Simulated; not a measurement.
# AsH₃ (singlet): trial inputs and their diagnosis at a displaced geometry (v1)

2 inputs are run for AsH₃ (singlet) as typed; the log has to tell whether the result can be used and what must change.

The runs use an electronic-structure code, Gaussian basis; the settings change from run to run.

**1. The geometry**

The geometry is a PBE0/def2-TZVP stationary point (not a proven minimum) with its atoms shifted at random (size 0.040 Å). No spin-orbit coupling is included. The filled d shell of As counts as core when cores are frozen.

4 atoms, charge 0, spin multiplicity 1.

Atoms are counted from 1 here; the program's logs count them from 0.

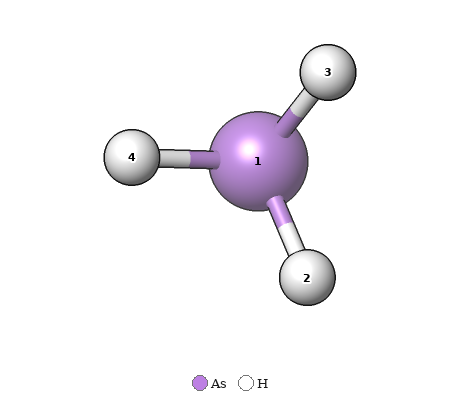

The structure; arsenic purple, hydrogen white; atoms are numbered from 1 in the order of the file.

**2. Input 1**

File in.yaml:

```yaml
crystal:
  periodic: [false, false, false]
  atoms:
    - {symbol: As, position_ang: [0.000302, -0.000078, -0.031726]}
    - {symbol: H, position_ang: [1.258580, -0.002245, 0.811504]}
    - {symbol: H, position_ang: [-0.601607, 1.129892, 0.758985]}
    - {symbol: H, position_ang: [-0.679385, -1.121866, 0.787750]}
basis:
  gaussian: {orbitals: cc-pVDZ}
correlation: {active_space: {ras: {orbitals: [9, 0, 24], electrons: 38, max_holes: 2, max_particles: 2}, fixed_orbitals: true}}
```

Run with:

```
$ dft run in.yaml --threads 1 --pin off --events-out ev --progress --plain --max-ram 2393MiB
```

Log:

```text
Functional definition: HF
  name "HF"
  cite "Fock, Z. Phys. 61, 126 (1930) doi:10.1007/BF01340294"
  parent pbe
  exchange = exact_x
  correlation = 0
458 factors; integrals over basis functions are off by at most 1.1e-3 eV
mean field evaluation 1: about -60841.4717 eV, gradient 8.4e0 eV
mean field evaluation 2: about -60841.4737 eV, gradient 8.5e0 eV
mean field evaluation 4: about -60841.8956 eV, gradient 5.1e-1 eV
mean field evaluation 8: about -60841.8974 eV, gradient 1.5e-6 eV
mean field -60841.89741426 eV, -2235.8984898548 hartree, gradient 3.7e-6 eV, S^2 0.000000; 0 other end points of the search recorded, 0 dependent functions left out
reference -60841.89741426 eV, -2235.8984898548 hartree; 18, 18 occupied and 24, 24 virtual orbitals, 458 factors
Error: 38 electrons in 33 orbitals form no window around the highest filled level of the reference
```

It took 0.24 s on 1 thread of Intel Xeon 6975P-C, shared host.

Diagnosis: The run stopped with an error. The electron count of the restricted space is wrong. Fix: count the correlated electrons again.

**3. Input 2**

File in.yaml:

```yaml
crystal:
  periodic: [false, false, false]
  atoms:
    - {symbol: As, position_ang: [0.000302, -0.000078, -0.031726]}
    - {symbol: H, position_ang: [1.258580, -0.002245, 0.811504]}
    - {symbol: H, position_ang: [-0.601607, 1.129892, 0.758985]}
    - {symbol: H, position_ang: [-0.679385, -1.121866, 0.787750]}
basis:
  gaussian: {orbitals: cc-pVDZ}
correlation: {method: fic_mrcisd_q, electrons: valence, active_space: {window: {electrons: 2, orbitals: 2}, places: [1, 2]}}
accuracy: high
```

Same command.

Log:

```text
Error: invalid value for `correlation.active_space`: name one of window, places and ras
```

Wall time 0.03 s (1 thread of Intel Xeon 6975P-C, shared host).

Diagnosis: The run was refused. The active space is defined twice. Cure: keep one definition.

**4. How the runs ended**

```tsv
input	level	ended	cause	time
1	CISD/cc-pVDZ	stopped by an error	the electron count of the restricted space is wrong	0.24 s
2	MRCISD+Q(2,2)/cc-pVDZ	refused	the active space is defined twice	0.03 s
```

1 stopped by an error, 1 refused.
